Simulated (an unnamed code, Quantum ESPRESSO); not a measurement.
# KBr: band edges in two programs, part 3 of 4

How far can the band-edge numbers of KBr be trusted? Compute them twice, with different programs.

Quantum ESPRESSO 7.5 and the unnamed code; DFT LDA, scalar-relativistic, plane waves, PseudoDojo norm-conserving pseudopotentials.

So far. Step 5 (Transport from the interpolated bands, Quantum ESPRESSO): The thermal density-of-states mass of electrons, 0.30 mₑ, agrees with 0.30 mₑ from the curvature and the valley count. Step 6 (Deformation potentials, Quantum ESPRESSO): One per cent more volume, by uniform scaling, moves the gap of 4.03 eV by -40 meV.

## 7. Zone-centre phonons and dielectric response, Quantum ESPRESSO

The response to fields and displacements at Γ gives ε∞, the Born charges and the optical modes.

This step: DFT LDA, scalar-relativistic, plane waves, PseudoDojo norm-conserving pseudopotentials (Quantum ESPRESSO 7.5).

The input, ph.in:

```
phonons
&INPUTPH
  prefix = 'x'
  outdir = './tmp'
  fildyn = 'g.dyn'
  tr2_ph = 1.0d-16
  epsil  = .true.
/
0.000000000 0.000000000 0.000000000
```

The input, scf.in:

```
&CONTROL
  calculation = 'scf'
  prefix      = 'x'
  outdir      = './tmp'
  pseudo_dir  = './pseudo'
  tprnfor     = .true.
  tstress     = .true.
/
&SYSTEM
  ibrav       = 0
  nat         = 2
  ntyp        = 2
  ecutwfc     = 72.0
  occupations = 'fixed'
  nbnd        = 10
/
&ELECTRONS
  conv_thr         = 1.0d-12
  mixing_beta      = 0.7
  electron_maxstep = 100
/
ATOMIC_SPECIES
 K      39.0983  K.upf
 Br     79.9040  Br.upf
CELL_PARAMETERS angstrom
     3.827325953    0.000000000    0.000000000
     0.000000000    3.827325953    0.000000000
     0.000000000    0.000000000    3.827325953
ATOMIC_POSITIONS crystal
 K      0.000000000   0.000000000   0.000000000
 Br     0.500000000   0.500000000   0.500000000
K_POINTS automatic
 6 6 6 0 0 0
```

Command:

```bash
> OMP_NUM_THREADS=1 mpirun -n 4 ph.x -nk 4 -in ph.in > ph.out
```

Output:

```text
[banner, memory and clock lines left out]
Program PHONON v.7.5

     ./tmp/x.save/

     IMPORTANT: XC functional enforced from input :
     Exchange-correlation= PW
                           (   1   4   0   0   0   0   0)
     Any further DFT definition will be discarded
     Please, verify this is what you really want

     G-vector sticks info

     Reading collected, re-writing distributed wavefunctions in ./tmp/

     Number and degeneracy of irreps per q-point
       N         xq(1)         xq(2)         xq(3)   N irreps
       1   0.000000000   0.000000000   0.000000000       2
        3   3

     Calculation of q =    0.0000000   0.0000000   0.0000000

     phonons

     bravais-lattice index     =            0
     lattice parameter (alat)  =       7.2326  a.u.
     unit-cell volume          =     378.3406 (a.u.)^3
     number of atoms/cell      =            2
     number of atomic types    =            2
     kinetic-energy cut-off    =      72.0000  Ry
     charge density cut-off    =     288.0000  Ry
     convergence threshold     =      1.0E-16
     beta                      =       0.7000
     number of iterations used =            4
     Exchange-correlation= PW
                           (   1   4   0   0   0   0   0)

     celldm(1)=    7.23260  celldm(2)=    0.00000  celldm(3)=    0.00000
     celldm(4)=    0.00000  celldm(5)=    0.00000  celldm(6)=    0.00000

     crystal axes: (cart. coord. in units of alat)
               a(1) = (  1.0000  0.0000  0.0000 )
               a(2) = (  0.0000  1.0000  0.0000 )
               a(3) = (  0.0000  0.0000  1.0000 )

     reciprocal axes: (cart. coord. in units 2 pi/alat)
               b(1) = (  1.0000  0.0000  0.0000 )
               b(2) = (  0.0000  1.0000  0.0000 )
               b(3) = (  0.0000  0.0000  1.0000 )

     Atoms inside the unit cell:

     Cartesian axes

     site n.  atom      mass           positions (alat units)
        1  K      39.0983   tau(    1) = (    0.00000    0.00000    0.00000  )
        2  Br     79.9040   tau(    2) = (    0.50000    0.50000    0.50000  )

     Computing dynamical matrix for
                    q = (   0.0000000   0.0000000   0.0000000 )

     49 Sym.Ops. (with q -> -q+G )

     G cutoff =  381.6114  (  31343 G-vectors)     FFT grid: ( 40, 40, 40)
     number of k points=    20
                       cart. coord. in units 2pi/alat
        k(    1) = (   0.0000000   0.0000000   0.0000000), wk =   0.0092593
        k(    2) = (   0.0000000   0.0000000   0.1666667), wk =   0.0555556
        k(    3) = (   0.0000000   0.0000000   0.3333333), wk =   0.0555556
        k(    4) = (   0.0000000   0.0000000  -0.5000000), wk =   0.0277778
        k(    5) = (   0.0000000   0.1666667   0.1666667), wk =   0.1111111
        k(    6) = (   0.0000000   0.1666667   0.3333333), wk =   0.2222222
        k(    7) = (   0.0000000   0.1666667  -0.5000000), wk =   0.1111111
        k(    8) = (   0.0000000   0.3333333   0.3333333), wk =   0.1111111
        k(    9) = (   0.0000000   0.3333333  -0.5000000), wk =   0.1111111
        k(   10) = (   0.0000000  -0.5000000  -0.5000000), wk =   0.0277778
        k(   11) = (   0.1666667   0.1666667   0.1666667), wk =   0.0740741
        k(   12) = (   0.1666667   0.1666667   0.3333333), wk =   0.2222222
        k(   13) = (   0.1666667   0.1666667  -0.5000000), wk =   0.1111111
        k(   14) = (   0.1666667   0.3333333   0.3333333), wk =   0.2222222
        k(   15) = (   0.1666667   0.3333333  -0.5000000), wk =   0.2222222
        k(   16) = (   0.1666667  -0.5000000  -0.5000000), wk =   0.0555556
        k(   17) = (   0.3333333   0.3333333   0.3333333), wk =   0.0740741
        k(   18) = (   0.3333333   0.3333333  -0.5000000), wk =   0.1111111
        k(   19) = (   0.3333333  -0.5000000  -0.5000000), wk =   0.0555556
        k(   20) = (  -0.5000000  -0.5000000  -0.5000000), wk =   0.0092593

     PseudoPot. # 1 for K  read from file:
     ./pseudo/K.upf
     Pseudo is Norm-conserving + core correction, Zval =  9.0
     Using radial grid of 2170 points,  6 beta functions with:
                l(1) =   0
                l(2) =   0
                l(3) =   1
                l(4) =   1
                l(5) =   2
                l(6) =   2

     PseudoPot. # 2 for Br read from file:
     ./pseudo/Br.upf
     Pseudo is Norm-conserving + core correction, Zval =  7.0
     Using radial grid of 1084 points,  6 beta functions with:
                l(1) =   0
                l(2) =   0
                l(3) =   1
                l(4) =   1
                l(5) =   2
                l(6) =   2

     Mode symmetry, O_h (m-3m)  point group:

     Electric field:
     Dielectric constant
     Born effective charges as d Force / d E

     Atomic displacements:
     There are    2 irreducible representations

     Representation     1      3 modes -  To be done

     Representation     2      3 modes -  To be done

     Alpha used in Ewald sum =   2.8000

     Electric Fields Calculation

      thresh= 1.000E-02 alpha_mix =  0.700 |ddv_scf|^2 =  1.797E-07

      thresh= 4.239E-05 alpha_mix =  0.700 |ddv_scf|^2 =  1.580E-08

      thresh= 1.257E-05 alpha_mix =  0.700 |ddv_scf|^2 =  1.036E-10

      thresh= 1.018E-06 alpha_mix =  0.700 |ddv_scf|^2 =  1.457E-11

      thresh= 3.816E-07 alpha_mix =  0.700 |ddv_scf|^2 =  2.950E-13

      thresh= 5.431E-08 alpha_mix =  0.700 |ddv_scf|^2 =  1.310E-15

      thresh= 3.619E-09 alpha_mix =  0.700 |ddv_scf|^2 =  7.923E-17

     End of electric fields calculation

          Dielectric constant in cartesian axis

          (       3.152466287       0.000000000       0.000000000 )
          (       0.000000000       3.152466287       0.000000000 )
          (       0.000000000       0.000000000       3.152466287 )

          Effective charges (d Force / dE) in cartesian axis without acoustic sum rule applied (asr)

           atom    1  K     Mean Z*:        1.19440
      Ex  (        1.19440        0.00000        0.00000 )
      Ey  (        0.00000        1.19440        0.00000 )
      Ez  (        0.00000        0.00000        1.19440 )
           atom    2  Br    Mean Z*:       -1.20385
      Ex  (       -1.20385        0.00000        0.00000 )
      Ey  (        0.00000       -1.20385        0.00000 )
      Ez  (        0.00000        0.00000       -1.20385 )

          Effective charges Sum: Mean:       -0.00946
             -0.00946        0.00000        0.00000
              0.00000       -0.00946        0.00000
              0.00000        0.00000       -0.00946

          Effective charges (d Force / dE) in cartesian axis with asr applied:
           atom    1  K     Mean Z*:        1.19912
      E*x (        1.19912        0.00000        0.00000 )
      E*y (        0.00000        1.19912        0.00000 )
      E*z (        0.00000        0.00000        1.19912 )
           atom    2  Br    Mean Z*:       -1.19912
      E*x (       -1.19912        0.00000        0.00000 )
      E*y (        0.00000       -1.19912        0.00000 )
      E*z (        0.00000        0.00000       -1.19912 )

     Representation #   1 modes #   1   2   3

     Self-consistent Calculation

      thresh= 1.000E-02 alpha_mix =  0.700 |ddv_scf|^2 =  2.109E-07

      thresh= 4.593E-05 alpha_mix =  0.700 |ddv_scf|^2 =  2.624E-08

      thresh= 1.620E-05 alpha_mix =  0.700 |ddv_scf|^2 =  3.445E-10

      thresh= 1.856E-06 alpha_mix =  0.700 |ddv_scf|^2 =  2.036E-11

      thresh= 4.512E-07 alpha_mix =  0.700 |ddv_scf|^2 =  5.121E-13

      thresh= 7.156E-08 alpha_mix =  0.700 |ddv_scf|^2 =  6.116E-16

      thresh= 2.473E-09 alpha_mix =  0.700 |ddv_scf|^2 =  3.945E-17

     End of self-consistent calculation

     Convergence has been achieved

     Representation #   2 modes #   4   5   6

     Self-consistent Calculation

      thresh= 1.000E-02 alpha_mix =  0.700 |ddv_scf|^2 =  8.344E-07

      thresh= 9.135E-05 alpha_mix =  0.700 |ddv_scf|^2 =  1.583E-07

      thresh= 3.979E-05 alpha_mix =  0.700 |ddv_scf|^2 =  9.884E-10

      thresh= 3.144E-06 alpha_mix =  0.700 |ddv_scf|^2 =  2.633E-11

      thresh= 5.132E-07 alpha_mix =  0.700 |ddv_scf|^2 =  6.786E-13

      thresh= 8.238E-08 alpha_mix =  0.700 |ddv_scf|^2 =  1.746E-15

      thresh= 4.179E-09 alpha_mix =  0.700 |ddv_scf|^2 =  5.593E-17

     End of self-consistent calculation

     Convergence has been achieved

     Number of q in the star =    1
     List of q in the star:
          1   0.000000000   0.000000000   0.000000000

          Dielectric constant in cartesian axis

          (       3.152466287       0.000000000       0.000000000 )
          (       0.000000000       3.152466287       0.000000000 )
          (       0.000000000       0.000000000       3.152466287 )

          Effective charges (d Force / dE) in cartesian axis without acoustic sum rule applied (asr)

           atom    1  K     Mean Z*:        1.19440
      Ex  (        1.19440        0.00000        0.00000 )
      Ey  (        0.00000        1.19440        0.00000 )
      Ez  (        0.00000        0.00000        1.19440 )
           atom    2  Br    Mean Z*:       -1.20385
      Ex  (       -1.20385        0.00000        0.00000 )
      Ey  (        0.00000       -1.20385        0.00000 )
      Ez  (        0.00000        0.00000       -1.20385 )

          Effective charges Sum: Mean:       -0.00946
             -0.00946        0.00000        0.00000
              0.00000       -0.00946        0.00000
              0.00000        0.00000       -0.00946

          Effective charges (d Force / dE) in cartesian axis with asr applied:
           atom    1  K     Mean Z*:        1.19912
      E*x (        1.19912        0.00000        0.00000 )
      E*y (        0.00000        1.19912        0.00000 )
      E*z (        0.00000        0.00000        1.19912 )
           atom    2  Br    Mean Z*:       -1.19912
      E*x (       -1.19912        0.00000        0.00000 )
      E*y (        0.00000       -1.19912        0.00000 )
      E*z (        0.00000        0.00000       -1.19912 )

     Diagonalizing the dynamical matrix

     q = (    0.000000000   0.000000000   0.000000000 )

 **************************************************************************
     freq (    1) =       0.140616 [THz] =       4.690443 [cm-1]
     freq (    2) =       0.140616 [THz] =       4.690443 [cm-1]
     freq (    3) =       0.140616 [THz] =       4.690443 [cm-1]
     freq (    4) =       3.176038 [THz] =     105.941212 [cm-1]
     freq (    5) =       3.176038 [THz] =     105.941212 [cm-1]
     freq (    6) =       3.176038 [THz] =     105.941212 [cm-1]
 **************************************************************************

     Mode symmetry, O_h (m-3m)  point group:

     freq (   1-   3) =          4.7  [cm-1]   --> T_1u G_15  G_4- I
     freq (   4-   6) =        105.9  [cm-1]   --> T_1u G_15  G_4- I
```

Numbers from this step:

```
Γ frequencies : 4.69, 4.69, 4.69, 105.9, 105.9, 105.9 cm⁻¹ (negative: imaginary), no sum rule, no LO-TO term
Γ symmetry    : T_1u G_15 G_4- I, T_1u G_15 G_4- I, T_1u G_15 G_4- I, T_1u G_15 G_4- I, T_1u G_15 G_4- I, T_1u G_15 G_4- I
```

ε∞:

```
3.15 0.00 0.00
0.00 3.15 0.00
0.00 0.00 3.15
```

Born charge (rows field, columns displacement), before the sum rule (e), principal values of the symmetric part by kind of site:

```tsv
atom	atoms with these values	low	middle	high	mean
K1	1	1.19	1.19	1.19	1.19
Br2	1	-1.20	-1.20	-1.20	-1.20
```

In full for Br2:

```
-1.20  0.00  0.00
 0.00 -1.20  0.00
 0.00  0.00 -1.20
```

Normalised displacements of the dynamical-matrix file; no sum rule. Modes at Γ, with each element's share of the kinetic energy:

```tsv
mode	frequency (cm⁻¹)	symmetry	K %	Br %
1	4.7	T_1u G_15 G_4- I	33	67
2	4.7	T_1u G_15 G_4- I	33	67
3	4.7	T_1u G_15 G_4- I	33	67
4	105.9	T_1u G_15 G_4- I	67	33
5	105.9	T_1u G_15 G_4- I	67	33
6	105.9	T_1u G_15 G_4- I	67	33
```

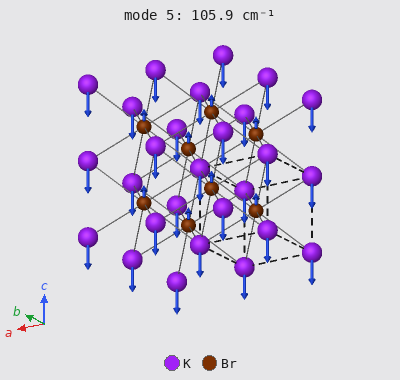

Displacement patterns of mode 5 at Γ; arrows are exaggerated. 2×2×2 cells are drawn. Some periodic images of atoms are drawn too.

## 8. Modes, infrared intensities and the static constant, Quantum ESPRESSO

The dynamical matrix is diagonalised with the sum rule, and the modes' dipoles give the ionic part of the static constant.

The input, dynmat.in:

```
&INPUT
  fildyn = 'g.dyn'
  asr    = 'simple'
  fileig = 'dynmat.eig'
  lperm  = .true.
/
```

Command:

```bash
> dynmat.x -in dynmat.in > dynmat.out
```

Output:

```text
[banner, memory and clock lines left out]
Program DYNMAT v.7.5

     Reading Dynamical Matrix from file g.dyn
     ...Force constants read
     ...epsilon and Z* read
     A direction for q was not specified:TO-LO splitting will be absent

     Polarizability (A^3 units)
     multiply by 0.582245 for Clausius-Mossotti correction
         9.603131    0.000000    0.000000
         0.000000    9.603131    0.000000
         0.000000    0.000000    9.603131

     IR activities are in (D/A)^2/amu units

# mode   [cm-1]    [THz]      IR
    1     -0.00   -0.0000    0.0000
    2     -0.00   -0.0000    0.0000
    3      0.00    0.0000    0.0000
    4    105.82    3.1724    1.2636
    5    105.82    3.1724    1.2636
    6    105.82    3.1724    1.2636

Electronic dielectric permittivity tensor (relative, adimensional)
         3.152466    0.000000    0.000000
         0.000000    3.152466    0.000000
         0.000000    0.000000    3.152466

 ... with zone-center polar mode contributions
         7.445501   -0.000000   -0.000000
        -0.000000    7.445501   -0.000000
        -0.000000   -0.000000    7.445501
```

Numbers from this step:

```yaml
frequencies: 0, 0, 0, 105.8, 105.8, 105.8 cm⁻¹
```

Unit eigenvectors of the mass-weighted matrix after the sum rule; no LO-TO term. The modes at Γ (shares of kinetic energy by element, %):

```tsv
mode	frequency (cm⁻¹)	symmetry	K %	Br %
1	0.0	T_1u G_15 G_4- I	33	67
2	0.0	T_1u G_15 G_4- I	33	67
3	0.0	T_1u G_15 G_4- I	33	67
4	105.8	T_1u G_15 G_4- I	67	33
5	105.8	T_1u G_15 G_4- I	67	33
6	105.8	T_1u G_15 G_4- I	67	33
```

Each mode apart, no LO-TO term. Lines of the infrared spectrum (strongest = 100):

```tsv
position (cm⁻¹)	lines merged	label	IR intensity, relative
106	3	T_1u G_15 G_4- I	100
```

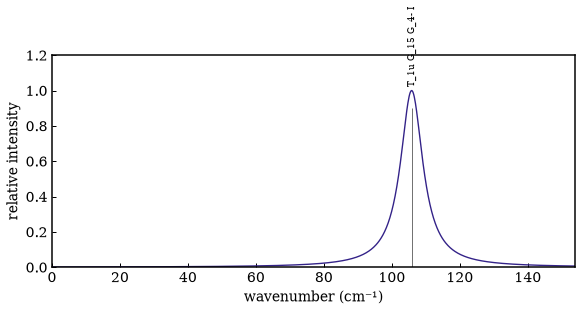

The infrared spectrum, broadened with Lorentzians of width 8 cm⁻¹; bars mark the lines.

ε₀ (ions relaxed, fixed cell):

```
7.45 0.00 0.00
0.00 7.45 0.00
0.00 0.00 7.45
```

## 9. Bands over the whole zone, the unnamed code

This step: DFT LDA, scalar-relativistic, plane waves, PseudoDojo norm-conserving pseudopotentials (unnamed code).

The input, input.yaml:

```yaml
crystal:
  lattice:
    - [3.827325953, 0.0, 0.0]
    - [0.0, 3.827325953, 0.0]
    - [0.0, 0.0, 3.827325953]
  atoms:
    - { symbol: K, position: [0.0, 0.0, 0.0] }
    - { symbol: Br, position: [0.5, 0.5, 0.5] }
kpoints:
  mp_grid: { grid: [6, 6, 6] }
  band_path:
    path:
      - [[0.0, 0.0, 0.0], [0.0, 0.5, 0.0], [0.5, 0.5, 0.0], [0.0, 0.0, 0.0], [0.5, 0.5, 0.5], [0.0, 0.5, 0.0]]
      - [[0.5, 0.5, 0.5], [0.5, 0.5, 0.0]]
    npoints: 8
hamiltonian:
  xc: lda
  pseudopotentials: { kind: nc, accuracy: standard }
scf:
  occupations: { method: gaussian, width: 0.01 }
  n_extra_bands: 8
output:
  eigenvalues: true
  boltztrap: { nscf_kmesh: [18, 18, 18] }
basis:
  ecutwfc: 979.61
checkpoint:
  read: start.run
  write: ck
  compress: false
  write_wavefunctions: false
  write_every: 100000
```

Command:

```bash
> dft run input.yaml --threads 4 --pin off --max-ram 9216MiB --backend cpu --events-out ev --progress --plain --runs-dir out
```

Output:

```text
scf.n_extra_bands = 8 over 8 filled bands (N_el = 16.0): the run solves 16 bands
Engine: dft, aarch64-unknown-linux-gnu
Pseudopotentials: kind: nc
Pseudopotential: K, nc, valence charge 9, recommended cutoff 979.609905 eV (normal), K.nc.paw (PseudoDojo's, or run here from an input of PseudoDojo's; its table is named by hamiltonian.pseudopotentials.accuracy)
[...]
--- Band table (eV; the first three rows and the last of 20) ---
  k-point 0: bands = [... 4 lower, -8.2322, 3.1968, 3.1968, 3.1968, 7.5528, 8.8431, 8.8431, 13.3146, ... 4 higher]
  k-point 1: bands = [... 4 lower, -8.1881, 2.4514, 3.1921, 3.1921, 8.2657, 9.0834, 9.6250, 13.2346, ... 4 higher]
  k-point 2: bands = [... 4 lower, -8.0865, 1.3833, 3.1809, 3.1809, 9.5094, 9.7557, 11.1735, 13.2527, ... 4 higher]
  k-point 19: bands = [... 4 lower, -8.4243, 1.5746, 1.5746, 1.5746, 11.0011, 11.0011, 11.0011, 13.3853, ... 4 higher]
[key lines of the parts left out:]
SCF converged after 3 iterations
Free energy (F): -1247.128441 eV
Fermi energy:    5.536108 eV
```

Run time: 6 s. Hardware: 4 threads; peak memory 0.54 GiB; 23 s of CPU time.

Numbers from this step:

| Property | Result |
| --- | --- |
| free energy | -1247.1284 eV |
| energy per atom | -623.5642 eV |
| gap on the ground-state mesh | 4.033 eV |
| direct gap on the ground-state mesh | 4.356 eV |

The electronic bands at the labelled points (eV, zero at the Fermi level of the run; v1 is the highest filled band, c1 the lowest empty one):

```tsv
point	v3	v2	v1	c1	c2	c3	c4
Γ	-2.34	-2.34	-2.34	2.02	3.31	3.31	7.78
X	-4.59	-2.36	-2.36	4.79	4.84	6.24	6.70
M	-3.77	-3.77	-2.02	2.88	4.34	5.88	5.88
Γ	-2.34	-2.34	-2.34	2.02	3.31	3.31	7.78
R	-3.96	-3.96	-3.96	5.46	5.46	5.46	7.85
X	-4.59	-2.36	-2.36	4.79	4.84	6.24	6.70
jump to R	-3.96	-3.96	-3.96	5.46	5.46	5.46	7.85
M	-3.77	-3.77	-2.02	2.88	4.34	5.88	5.88
```

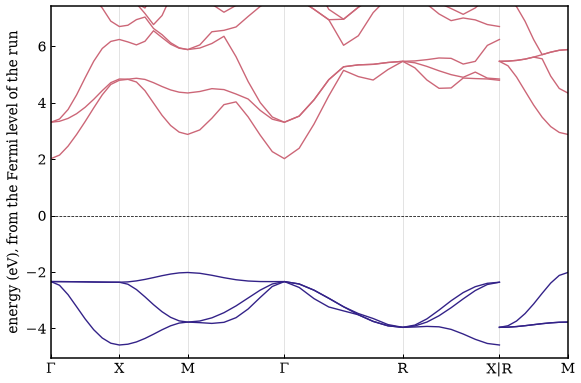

Electronic bands along the path; lines of filled and empty bands in two colours.

The path shows an indirect gap of 4.03 eV (valence top at M, conduction bottom at Γ). The least direct gap is 4.36 eV.

## 10. Effective masses, the unnamed code

input.yaml, the sections that differ from step 9:

```yaml
kpoints:
  mp_grid: { grid: [6, 6, 6] }
output:
  eigenvalues: true
  eigenstates:
    kpoints:
      - [0.0, 0.0, 0.0]
      - [0.004873103, 0.0, 0.0]
      - [0.0, 0.004873103, 0.0]
      - [0.0, 0.0, 0.004873103]
      - [0.003445804, 0.003445804, 0.0]
      - [0.003445804, -0.003445804, 0.0]
      - [0.003445804, 0.0, 0.003445804]
      - [0.003445804, 0.0, -0.003445804]
      [... 204 more points cut here ...]
# crystal, hamiltonian, scf, basis, checkpoint: as in step 9
```

Output:

```text
[...]
Crystal: 2 atoms, lattice volume = 56.064 Å³
Basis set: ecut = 979.61 eV, 3887 PW (Γ)
Bands: 16, of which v1, the nominal top of the filled ones, is band 8 counted from 1 (7 counted from 0)
Symmetry: 48 space group operations
[...]
k-points: 20 of 216
[...]
--- Band table (eV; the first three rows and the last of 20) ---
  k-point 0: bands = [... 4 lower, -8.2322, 3.1968, 3.1968, 3.1968, 7.5528, 8.8431, 8.8431, 13.3146, ... 4 higher]
  k-point 1: bands = [... 4 lower, -8.1881, 2.4514, 3.1921, 3.1921, 8.2657, 9.0834, 9.6250, 13.2346, ... 4 higher]
  k-point 2: bands = [... 4 lower, -8.0865, 1.3833, 3.1809, 3.1809, 9.5094, 9.7557, 11.1735, 13.2527, ... 4 higher]
  k-point 19: bands = [... 4 lower, -8.4243, 1.5746, 1.5746, 1.5746, 11.0011, 11.0011, 11.0011, 13.3853, ... 4 higher]
[key lines of the parts left out:]
SCF converged after 3 iterations
Free energy (F): -1247.128441 eV
Fermi energy:    5.536108 eV
```

The job ended after 5.4 s (4 threads; peak memory 0.54 GiB; 21 s of CPU time).

This step gave:

- gap: 4.033 eV

Principal masses from central differences at 0.008 and 0.03 1/Å; none where several bands meet, where no mass tensor could be fitted or where the gap at the point is too small for a parabola. Band extrema:

```tsv
band	point	k1	k2	k3	valleys in the zone	degeneracy	E - E_VBM (eV)	direct gap there (eV)	m1 (m_e)	m2 (m_e)	m3 (m_e)	DOS mass of one valley (m_e)	conductivity mass (m_e)	non-parabolicity (1/eV)
conduction	Γ	0	0	0	1	1	4.033	4.356	0.301	0.301	0.301	0.301	0.301	-
conduction	M	0	-0.5	-0.5	3	1	4.893	4.893	0.486	0.486	0.566	0.512	0.51	-
valence	M	0	-0.5	-0.5	3	1	0	4.893	0.377	2.74	2.74	1.41	0.887	-
valence	Γ	0	0	0	1	3	-0.3226	4.356	-	-	-	-	-	-
```

Cartesian directions of the cell. Directional masses, by row:

```tsv
band	point	branch from the edge	offset from the edge (eV)	m along 100 (m_e)	m along 010 (m_e)	m along 001 (m_e)	m along 110 (m_e)	m along 101 (m_e)	m along 011 (m_e)	m along 111 (m_e)
conduction	Γ	1	0	0.301	0.301	0.301	0.301	0.301	0.301	0.301
conduction	M	1	0	0.566	0.486	0.486	0.523	0.523	0.486	0.51
valence	M	1	0	0.377	2.74	2.74	0.663	0.663	2.74	0.887
valence	Γ	1	0	60	60	60	-	-	-	1.36
valence	Γ	2	0	60	60	60	0.913	0.913	0.913	1.36
valence	Γ	3	0	0.293	0.293	0.293	0.429	0.429	0.429	0.507
```

The refined gap is 4.033 eV, within a few meV of the value on the ground-state mesh.

(Part 3 of 4 ends here.)

[Launcher and loader lines and one remark on files are left out of these logs.]

[Logs are printed without paths, hosts, clocks, repeated set-up lines and the standing remarks that a program may print on its own settings, such as how far it seeks lower states.]

[Hosts, paths, dates, database ids (printed as entryN), source tags and the programs' standing remarks are cut or masked in the printed files.]
